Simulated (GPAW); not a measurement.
CaSe (Fm-3m): how ε∞ follows the gap

The empty bands of CaSe (Fm-3m) are shifted up rigidly by Δ, and ε∞ is computed for each shift.

It takes space group Fm-3m (No. 225, cubic). Conventional cell: a = 5.912 Å, b = 5.912 Å, c = 5.912 Å, α = 90.00°, β = 90.00°, γ = 90.00°. Se on site b has 6 Ca at 2.96 Å as nearest neighbours. Ca on site a has 6 Se at 2.96 Å as nearest neighbours.

Method: GPAW 26.7.0, PBE, RPA, k-mesh 10×10×10, local fields up to 50 eV, Lorentzian half width 0.15 eV.

Launch of the response step: `OMP_NUM_THREADS=1 python df.py`. The series took 2.8 min in all, its band step included, on 1 thread of Arm Neoverse V1, with other jobs on the host.

```tsv
Δ (eV)	ε∞
0.00	5.159
0.40	4.904
0.80	4.681
1.20	4.486
1.60	4.313
2.00	?
```

With one effective transition at E₀ and fixed dipole strength, ε∞ − 1 = A/(E₀ + Δ), so 1/(ε∞ − 1) is linear in Δ.

Working, on the rows shown:

| x = Δ (eV) | y = 1/(ε∞ − 1) |
| --- | --- |
| 0 | 0.240442 |
| 0.4 | 0.256148 |
| 0.8 | 0.271665 |
| 1.2 | 0.286862 |
| 1.6 | 0.301841 |

Means: x̄ = 0.8, ȳ = 0.27139. Σ(x − x̄)(y − ȳ) = 0.0614, Σ(x − x̄)² = 1.6. Slope = 0.0614 / 1.6 = 0.03838; intercept = ȳ − slope · x̄ = 0.24069. Turned back into ε∞, the line misses the rows shown by at most 0.0043.

**Question.** What does the fit predict for the withheld row, and how well does it do?

**Answer.** At x = 2 the line gives y = 0.31745, that is 4.150. The run gave 4.158, so the extrapolation is off by 0.0078, 0.8 % of the range in the table.

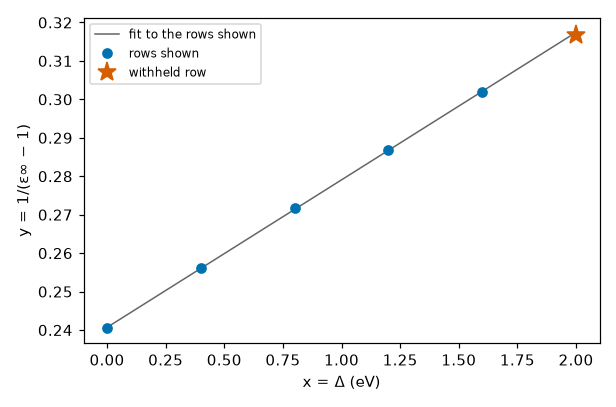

Refitted with all rows, the slope is 0.0381 and the intercept 0.24084. These give E₀ = intercept/slope = 6.3 eV, far above the least direct gap of 2.98 eV: most of the screening comes from transitions well over the edge. Over the first step ε∞ falls by 12 % per eV. The cell comes from an older database entry, whose edges can be off by a per cent or so. Excitons are left out; PBE gaps are as a rule too small. The values come from a sum over the points of one k-mesh and carry its error, which grows as the direct gap shrinks. Spin-orbit coupling is left out.

[Logs are printed without paths, hosts, clocks, repeated set-up lines and the standing remarks that a program may print on its own settings, such as how far it seeks lower states.]
